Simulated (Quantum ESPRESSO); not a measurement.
# AlAs under biaxial strain, [110] free

How do the gap, the valleys and the masses of AlAs change in a film strained to its substrate, grown along [110]? The cell was relaxed beforehand at this level; its volume lies 3.6 % over that of the starting entry.

Program: Quantum ESPRESSO 7.5. Level of theory: DFT PBE, spin-orbit coupling, plane waves, PseudoDojo fully relativistic norm-conserving pseudopotentials, table fr-pbe-0.4-standard. Results are calculated unless marked as measured.

## Step 1: The structure

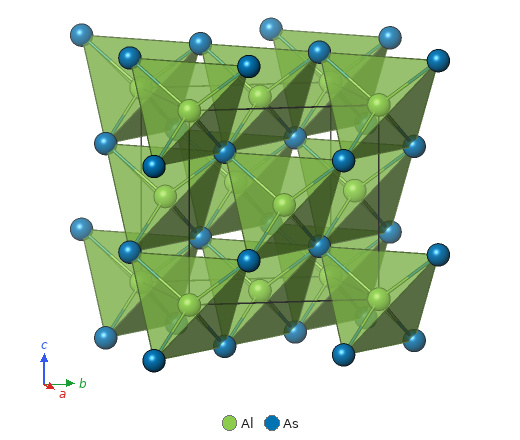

The cell as given, slightly off an axis (aluminium green, arsenic blue). This picture shows the conventional cell, with its axes. Some periodic images of atoms are drawn too.

Structure file:

```cif
data_structure
_symmetry_space_group_name_H-M 'P 1'
_symmetry_Int_Tables_number 1
_cell_length_a 4.0506
_cell_length_b 4.0506
_cell_length_c 4.0506
_cell_angle_alpha 60.000
_cell_angle_beta 60.000
_cell_angle_gamma 60.000
_cell_volume 46.99
loop_
_atom_site_label
_atom_site_type_symbol
_atom_site_fract_x
_atom_site_fract_y
_atom_site_fract_z
_atom_site_occupancy
Al1 Al 0.00000 0.00000 0.00000 1
As2 As 0.75000 0.75000 0.75000 1
```

## Step 2: Ground state

The ground state of the cell from which the strained cells are made.

File scf.in:

```
&CONTROL
  calculation = 'scf'
  prefix      = 'x'
  outdir      = './tmp'
  pseudo_dir  = './pseudo'
  tprnfor     = .true.
  tstress     = .true.
/
&SYSTEM
  ibrav       = 0
  nat         = 2
  ntyp        = 2
  ecutwfc     = 84.0
  occupations = 'fixed'
  nbnd        = 22
  noncolin    = .true.
  lspinorb    = .true.
/
&ELECTRONS
  conv_thr         = 1.0d-12
  mixing_beta      = 0.7
  electron_maxstep = 100
/
ATOMIC_SPECIES
 Al     26.9815  Al.upf
 As     74.9216  As.upf
CELL_PARAMETERS angstrom
     0.000000000    2.864175690    2.864175690
     2.864175690    0.000000000    2.864175690
     2.864175690    2.864175690    0.000000000
ATOMIC_POSITIONS crystal
 Al     0.000000000   0.000000000   0.000000000
 As     0.750000000   0.750000000   0.750000000
K_POINTS automatic
 6 6 6 0 0 0
```

The run is started by

```
$ OMP_NUM_THREADS=1 mpirun -n 4 pw.x -nk 4 -in scf.in > scf.out
```

Output:

```text
[banners, grids, parts of the stress and lines that vanish by symmetry left out]
Program PWSCF v.7.5
     Message from routine setup:
     using ibrav=0 with symmetry is DISCOURAGED, use correct ibrav instead
[...]
kinetic-energy cutoff     =      84.0000  Ry
     charge density cutoff     =     336.0000  Ry
     scf convergence threshold =      1.0E-12
[...]
Exchange-correlation= PBE
                           (   1   4   3   4   0   0   0)
[...]
!    total energy              =    -216.78918886 Ry
[...]
convergence has been achieved in  11 iterations
[...]
atom    1 type  1   force =    -0.00000000   -0.00000000    0.00000000
     atom    2 type  2   force =     0.00000000    0.00000000    0.00000000
     Total force =     0.000000     Total SCF correction =     0.000000
[...]
total   stress  (Ry/bohr**3)                   (kbar)     P=        0.27
[...]
XML data file, charge density, pseudopotentials, collected wavefunctions

   JOB DONE.
```

It took 19 s on 4 MPI ranks of Arm Neoverse V1, shared host; peak memory 0.16 GiB; 78 s of CPU time.

Numbers from this step:

```yaml
free_energy: -2949.5672 eV
energy_per_atom: -1474.7836 eV
volume_per_atom: 23.50 Å³
pressure: 0.02700 GPa
gap_on_the_ground_state_mesh: 1.398 eV
```

At this level the gap is 1.40 eV on the k-mesh of the self-consistent run, which can miss the band edges.

## Step 3: Cell, strain +0 %

The unstrained member of the series.

File relax.in:

```
&CONTROL
  calculation   = 'relax'
  prefix        = 'x'
  outdir        = './tmp'
  pseudo_dir    = './pseudo'
  tprnfor       = .true.
  tstress       = .true.
  forc_conv_thr = 1.5d-04
  etot_conv_thr = 1.0d-06
  nstep         = 40
/
&SYSTEM
  ibrav       = 0
  nat         = 2
  ntyp        = 2
  ecutwfc     = 84.0
  occupations = 'smearing'
  smearing    = 'gaussian'
  degauss     = 0.001
  noncolin    = .true.
  lspinorb    = .true.
/
&ELECTRONS
  conv_thr         = 1.0d-10
  mixing_beta      = 0.7
  electron_maxstep = 100
/
&IONS
/
ATOMIC_SPECIES
 Al     26.9815  Al.upf
 As     74.9216  As.upf
CELL_PARAMETERS angstrom
     0.000248229    2.864423919    2.864175690
     2.864423919    0.000248229    2.864175690
     2.864672147    2.864672147    0.000000000
ATOMIC_POSITIONS crystal
 Al     0.000000000   0.000000000   0.000000000
 As     0.750000000   0.750000000   0.750000000
K_POINTS automatic
 6 6 6 0 0 0
```

The run is started by

```
$ OMP_NUM_THREADS=1 mpirun -n 4 pw.x -nk 4 -in relax.in > relax.out
```

Output:

```text
[banners, grids, parts of the stress and lines that vanish by symmetry left out]
[banner, memory and clock lines left out]
Program PWSCF v.7.5

[...]
kinetic-energy cutoff     =      84.0000  Ry
     charge density cutoff     =     336.0000  Ry
     scf convergence threshold =      1.0E-10
[...]
energy convergence thresh.=      1.0E-06
     force convergence thresh. =      1.5E-04
[...]
bfgs converged in   1 scf cycles and   0 bfgs steps
[...]
End of BFGS Geometry Optimization
     Final energy             =    -216.7891889623 Ry
[...]
ATOMIC_POSITIONS (crystal)
Al               0.0000000000        0.0000000000        0.0000000000
As               0.7500000000        0.7500000000        0.7500000000
[...]
XML data file, charge density, pseudopotentials, collected wavefunctions


[key lines of the parts left out:]
!    total energy              =    -216.78918896 Ry
the Fermi energy is     6.4674 ev
convergence has been achieved in   9 iterations
```

The job ended after 55 s (4 MPI ranks; peak memory 0.18 GiB).

No atom moved by 0.005 Å in the relaxation.

The pressure is 0.02 GPa.

## Step 4: Band edges, strain +0 %

The curvature is taken from levels at small steps around each extremum, in 13 directions and at two step lengths.

File bands.in:

```
&CONTROL
  verbosity = 'high'
  calculation   = 'bands'
  prefix        = 'x'
  outdir        = './tmp'
  pseudo_dir    = './pseudo'
/
&SYSTEM
  nbnd = 34
  ibrav       = 0
  nat         = 2
  ntyp        = 2
  ecutwfc     = 84.0
  occupations = 'smearing'
  smearing    = 'gaussian'
  degauss     = 0.001
  noncolin    = .true.
  lspinorb    = .true.
/
&ELECTRONS
  diago_full_acc = .true.
  diago_thr_init = 1.0d-9
  conv_thr         = 1.0d-10
  mixing_beta      = 0.7
  electron_maxstep = 100
/
ATOMIC_SPECIES
 Al     26.9815  Al.upf
 As     74.9216  As.upf
CELL_PARAMETERS angstrom
     0.000248229    2.864423919    2.864175690
     2.864423919    0.000248229    2.864175690
     2.864672147    2.864672147    0.000000000
ATOMIC_POSITIONS crystal
 Al     0.000000000   0.000000000   0.000000000
 As     0.750000000   0.750000000   0.750000000
K_POINTS crystal
 212
  -0.500000000 -0.500000000  0.000000000 1
  -0.499998420 -0.481764511  0.018237069 1
  -0.481764511 -0.499998420  0.018237069 1
  -0.481766091 -0.481766091  0.000000000 1
  -0.487104445 -0.487104445  0.025791111 1
  -0.512893321 -0.487106679  0.000000000 1
  -0.487105562 -0.474212242  0.012895555 1
  -0.512892203 -0.499998883  0.012895555 1
      [... 204 more points cut here ...]
```

The run is started by

```
$ OMP_NUM_THREADS=1 mpirun -n 4 pw.x -nk 4 -in bands.in > bands.out
```

Output:

```text
[banners, grids, parts of the stress and lines that vanish by symmetry left out]
[banner, memory and clock lines left out]
Program PWSCF v.7.5

[...]
kinetic-energy cutoff     =      84.0000  Ry
     charge density cutoff     =     336.0000  Ry
     Exchange-correlation= PBE
                           (   1   4   3   4   0   0   0)
[...]
4 Sym. Ops. (no inversion) found
[...]
number of k points=   212  Gaussian smearing, width (Ry)=  0.0010
[...]
End of band structure calculation
[...]
XML data file, pseudopotentials, collected wavefunctions
```

The job ended after 3.6 min (4 MPI ranks; peak memory 0.08 GiB; 15 min of CPU time).

Principal masses from central differences at 0.008 and 0.03 1/Å; none where several bands meet, where no mass tensor could be fitted or where the gap at the point is too small for a parabola; 0.04 and 0.08 1/Å away from Γ, extrapolated to zero step, since the plane-wave count jumps with k; further search points (duplicates, points on the flank of a listed extremum, points without a mass tensor) are left out. Band extrema:

```
      band          point    k1    k2  k3  valleys in the zone  degeneracy  E - E_VBM (eV)  direct gap there (eV)  m1 (m_e)  m2 (m_e)  m3 (m_e)  DOS mass of one valley (m_e)  conductivity mass (m_e)  non-parabolicity (1/eV)
conduction  (-0.5,-0.5,0)  -0.5  -0.5   0                    3           2           1.398                  3.528     0.243     0.243     0.896                         0.375                    0.321                        -
conduction              Γ     0     0   0                    1           2           1.671                  1.671     0.102     0.102     0.102                         0.102                    0.102                     0.69
   valence              Γ     0     0   0                    1           4               0                  1.671         -         -         -                             -                        -                        -
```

The gap is 1.398 eV.

## Step 5: Cell, strain -0.5 %

The strain in the plane is imposed. The free axis is adjusted in a few runs until its stress vanishes, with the ions relaxed where symmetry leaves them free; the last run is shown.

The cell differs from the one that the last finished run ended in (a 4.051 → 4.038 Å, b 4.051 → 4.038 Å, c 4.051 → 4.063 Å).

Changes to relax.in since step 3:

```diff
@@ -33,5 +33,5 @@
 CELL_PARAMETERS angstrom
-     0.000248229    2.864423919    2.864175690
-     2.864423919    0.000248229    2.864175690
-     2.864672147    2.864672147    0.000000000
+     0.011456703    2.861311514    2.849854812
+     2.861311514    0.011456703    2.849854812
+     2.872768217    2.872768217    0.000000000
 ATOMIC_POSITIONS crystal
```

The run is started by

```
$ OMP_NUM_THREADS=1 mpirun -n 4 pw.x -nk 4 -in relax.in > relax.out
```

Output:

```text
[banners, grids, parts of the stress and lines that vanish by symmetry left out]
[banner, memory and clock lines left out]
Program PWSCF v.7.5

[...]
kinetic-energy cutoff     =      84.0000  Ry
     charge density cutoff     =     336.0000  Ry
     scf convergence threshold =      1.0E-10
[...]
energy convergence thresh.=      1.0E-06
     force convergence thresh. =      1.5E-04
[...]
bfgs converged in   4 scf cycles and   3 bfgs steps
[...]
End of BFGS Geometry Optimization
     Final energy             =    -216.7891056910 Ry
     File ./tmp/x.bfgs deleted, as requested
[...]
ATOMIC_POSITIONS (crystal)
Al              -0.0005801541       -0.0005801541        0.0005801541
As               0.7505801541        0.7505801541        0.7494198459
[...]
XML data file, charge density, pseudopotentials, collected wavefunctions


[key lines of the parts left out:]
!    total energy              =    -216.78910569 Ry
the Fermi energy is     6.5932 ev
convergence has been achieved in   5 iterations
```

Wall time 2.4 min (4 MPI ranks); peak memory 0.17 GiB; 9.7 min of CPU time.

No atom moved by 0.005 Å in the relaxation.

With a free strain of +0.30 %, built into this cell, the stress on the free axis is gone.

## Step 6: Band edges, strain -0.5 %

File bands.in:

```
&CONTROL
  verbosity = 'high'
  calculation   = 'bands'
  prefix        = 'x'
  outdir        = './tmp'
  pseudo_dir    = './pseudo'
/
&SYSTEM
  nbnd = 34
  ibrav       = 0
  nat         = 2
  ntyp        = 2
  ecutwfc     = 84.0
  occupations = 'smearing'
  smearing    = 'gaussian'
  degauss     = 0.001
  noncolin    = .true.
  lspinorb    = .true.
/
&ELECTRONS
  diago_full_acc = .true.
  diago_thr_init = 1.0d-9
  conv_thr         = 1.0d-10
  mixing_beta      = 0.7
  electron_maxstep = 100
/
ATOMIC_SPECIES
 Al     26.9815  Al.upf
 As     74.9216  As.upf
CELL_PARAMETERS angstrom
     0.011456703    2.861311514    2.849854812
     2.861311514    0.011456703    2.849854812
     2.872768217    2.872768217    0.000000000
ATOMIC_POSITIONS crystal
 Al    -0.000580154  -0.000580154   0.000580154
 As     0.750580154   0.750580154   0.749419846
K_POINTS crystal
 212
   0.500000000  0.500000000  0.000000000 1
   0.500072936  0.518215675  0.018288610 1
   0.518215675  0.500072936  0.018288610 1
   0.518142739  0.518142739  0.000000000 1
   0.512932000  0.512932000  0.025864001 1
   0.487171146  0.512828854  0.000000000 1
   0.512880427  0.525709281  0.012932000 1
   0.487222719  0.500051573  0.012932000 1
      [... 204 more points cut here ...]
```

The run is started by

```
$ OMP_NUM_THREADS=1 mpirun -n 4 pw.x -nk 4 -in bands.in > bands.out
```

Output:

```text
[banners, grids, parts of the stress and lines that vanish by symmetry left out]
[banner, memory and clock lines left out]
Program PWSCF v.7.5

[...]
kinetic-energy cutoff     =      84.0000  Ry
     charge density cutoff     =     336.0000  Ry
     Exchange-correlation= PBE
                           (   1   4   3   4   0   0   0)
[...]
4 Sym. Ops. (no inversion) found
[...]
number of k points=   212  Gaussian smearing, width (Ry)=  0.0010
[...]
End of band structure calculation
[...]
XML data file, pseudopotentials, collected wavefunctions
```

Wall time 3.7 min (4 MPI ranks); peak memory 0.1 GiB.

Principal masses from central differences at 0.008 and 0.03 1/Å; none where several bands meet, where no mass tensor could be fitted or where the gap at the point is too small for a parabola; 0.04 and 0.08 1/Å away from Γ, extrapolated to zero step, since the plane-wave count jumps with k; none for the valence maximum, since another band lies close below it and the curvature changes within a few kT or between the two step lengths. Band extrema:

```
      band        point   k1   k2   k3  valleys in the zone  degeneracy  E - E_VBM (eV)  direct gap there (eV)  m1 (m_e)  m2 (m_e)  m3 (m_e)  DOS mass of one valley (m_e)  conductivity mass (m_e)  non-parabolicity (1/eV)
conduction  (0.5,0.5,0)  0.5  0.5    0                    1           2            1.35                  3.518      0.22     0.273     0.888                         0.376                    0.321                        -
conduction  (0,0.5,0.5)    0  0.5  0.5                    2           2           1.373                  3.529     0.241     0.242     0.884                         0.372                    0.318                        -
conduction            Γ    0    0    0                    1           2           1.705                  1.705     0.102     0.104     0.107                         0.104                    0.104                     0.68
   valence            Γ    0    0    0                    1           2               0                  1.705         -         -         -                             -                        -                        -
```

The gap is 1.350 eV, -48 meV against the first member of the series.

## Step 7: Cell, strain +0.5 %

The cell differs from the one that the last finished run ended in (a 4.038 → 4.063 Å, b 4.038 → 4.063 Å, c 4.063 → 4.040 Å, α 59.8 → 60.2°, β 59.8 → 60.2°, γ 59.9 → 60.1°).

Changes to relax.in since step 5:

```diff
@@ -33,5 +33,5 @@
 CELL_PARAMETERS angstrom
-     0.011456703    2.861311514    2.849854812
-     2.861311514    0.011456703    2.849854812
-     2.872768217    2.872768217    0.000000000
+    -0.010960246    2.867536323    2.878496568
+     2.867536323   -0.010960246    2.878496568
+     2.856576077    2.856576077    0.000000000
 ATOMIC_POSITIONS crystal
```

The run is started by

```
$ OMP_NUM_THREADS=1 mpirun -n 4 pw.x -nk 4 -in relax.in > relax.out
```

Output:

```text
[banners, grids, parts of the stress and lines that vanish by symmetry left out]
[banner, memory and clock lines left out]
Program PWSCF v.7.5

[...]
kinetic-energy cutoff     =      84.0000  Ry
     charge density cutoff     =     336.0000  Ry
     scf convergence threshold =      1.0E-10
[...]
energy convergence thresh.=      1.0E-06
     force convergence thresh. =      1.5E-04
[...]
bfgs converged in   4 scf cycles and   3 bfgs steps
[...]
End of BFGS Geometry Optimization
     Final energy             =    -216.7891171290 Ry
     File ./tmp/x.bfgs deleted, as requested
[...]
ATOMIC_POSITIONS (crystal)
Al               0.0005241105        0.0005241105       -0.0005241105
As               0.7494758895        0.7494758895        0.7505241105
[...]
XML data file, charge density, pseudopotentials, collected wavefunctions


[key lines of the parts left out:]
!    total energy              =    -216.78911713 Ry
the Fermi energy is     6.3519 ev
convergence has been achieved in   5 iterations
```

Elapsed: 2.5 min, on 4 MPI ranks; peak memory 0.18 GiB; 9.8 min of CPU time.

No atom moved by 0.005 Å in the relaxation.

With a free strain of -0.27 %, built into this cell, the stress on the free axis is gone.

## Step 8: Band edges, strain +0.5 %

File bands.in:

```
&CONTROL
  verbosity = 'high'
  calculation   = 'bands'
  prefix        = 'x'
  outdir        = './tmp'
  pseudo_dir    = './pseudo'
/
&SYSTEM
  nbnd = 34
  ibrav       = 0
  nat         = 2
  ntyp        = 2
  ecutwfc     = 84.0
  occupations = 'smearing'
  smearing    = 'gaussian'
  degauss     = 0.001
  noncolin    = .true.
  lspinorb    = .true.
/
&ELECTRONS
  diago_full_acc = .true.
  diago_thr_init = 1.0d-9
  conv_thr         = 1.0d-10
  mixing_beta      = 0.7
  electron_maxstep = 100
/
ATOMIC_SPECIES
 Al     26.9815  Al.upf
 As     74.9216  As.upf
CELL_PARAMETERS angstrom
    -0.010960246    2.867536323    2.878496568
     2.867536323   -0.010960246    2.878496568
     2.856576077    2.856576077    0.000000000
ATOMIC_POSITIONS crystal
 Al     0.000524110   0.000524110  -0.000524110
 As     0.749475890   0.749475890   0.750524110
K_POINTS crystal
 212
   0.500000000  0.500000000  0.000000000 1
   0.499930225  0.518255303  0.018185528 1
   0.518255303  0.499930225  0.018185528 1
   0.518325078  0.518325078  0.000000000 1
   0.512859110  0.512859110  0.025718221 1
   0.487042213  0.512957787  0.000000000 1
   0.512908449  0.525866236  0.012859110 1
   0.486992874  0.499950662  0.012859110 1
      [... 204 more points cut here ...]
```

The run is started by

```
$ OMP_NUM_THREADS=1 mpirun -n 4 pw.x -nk 4 -in bands.in > bands.out
```

Output:

```text
[banners, grids, parts of the stress and lines that vanish by symmetry left out]
[banner, memory and clock lines left out]
Program PWSCF v.7.5

[...]
kinetic-energy cutoff     =      84.0000  Ry
     charge density cutoff     =     336.0000  Ry
     Exchange-correlation= PBE
                           (   1   4   3   4   0   0   0)
[...]
4 Sym. Ops. (no inversion) found
[...]
number of k points=   212  Gaussian smearing, width (Ry)=  0.0010
[...]
End of band structure calculation
[...]
XML data file, pseudopotentials, collected wavefunctions
```

Wall time 3.6 min (4 MPI ranks); peak memory 0.1 GiB.

Principal masses from central differences at 0.008 and 0.03 1/Å; none where several bands meet, where no mass tensor could be fitted or where the gap at the point is too small for a parabola; 0.04 and 0.08 1/Å away from Γ, extrapolated to zero step, since the plane-wave count jumps with k; none for the valence maximum, since another band lies close below it and the curvature changes within a few kT or between the two step lengths. Band extrema:

```
      band        point   k1   k2   k3  valleys in the zone  degeneracy  E - E_VBM (eV)  direct gap there (eV)  m1 (m_e)  m2 (m_e)  m3 (m_e)  DOS mass of one valley (m_e)  conductivity mass (m_e)  non-parabolicity (1/eV)
conduction  (0.5,0.5,0)  0.5  0.5    0                    1           2           1.398                  3.503      0.22     0.271     0.898                         0.377                    0.321                        -
conduction  (0,0.5,0.5)    0  0.5  0.5                    2           2           1.383                  3.526     0.244     0.245     0.908                         0.379                    0.323                        -
conduction            Γ    0    0    0                    1           2           1.594                  1.594    0.0972    0.0997     0.102                        0.0995                   0.0995                     0.71
   valence            Γ    0    0    0                    1           2               0                  1.594         -         -         -                             -                        -                        -
```

The gap is 1.383 eV, -14 meV against the first member of the series.

[end of part 1 of 3]

[Launcher and loader lines and one remark on files are left out of these logs.]

[Logs are printed without paths, hosts, clocks, repeated set-up lines and the standing remarks that a program may print on its own settings, such as how far it seeks lower states.]

[Hosts, paths, dates, database ids (printed as entryN), source tags and the programs' standing remarks are cut or masked in the printed files.]
